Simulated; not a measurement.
# Birefringence of Ga₂CdSe₄

Ga₂CdSe₄ in the tetragonal space group I4̄, a = 5.731 Å and c = 10.764 Å. The program computed the response with PBEsol, from independent transitions between the bands, on a mesh of 8 × 8 × 8 k-points with the bands interpolated in between.

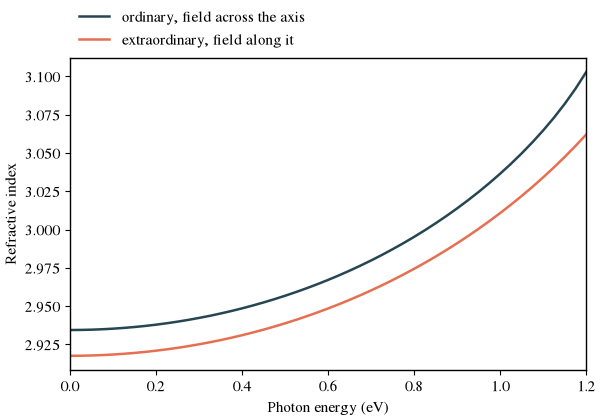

| photon energy (eV) | ordinary | extraordinary | difference |
| --- | --- | --- | --- |
| 0 | 2.934 | 2.918 | −0.016 |
| 1 | 3.037 | 3.011 | −0.026 |

In this calculation the crystal is optically negative below the gap: light polarised along the optic axis sees the lower index, and the difference far below the gap is −0.016. At 1.2 eV, just below the smallest vertical gap of 1.37 eV, it is −0.041. Local fields are left out. They act differently on the two directions and can change the difference.

Excitons, which would raise the index near the gap, are left out. PBEsol as a rule gives too small a gap, and with it too large a refractive index.

Run time: 4.2 min on 4 threads of Arm Neoverse V2, shared host (SCF, optical response and bands, PBEsol, CdGa2Se4, 7 atoms, k-mesh 6×6×6, cutoff 420 eV, dense mesh 8×8×8).
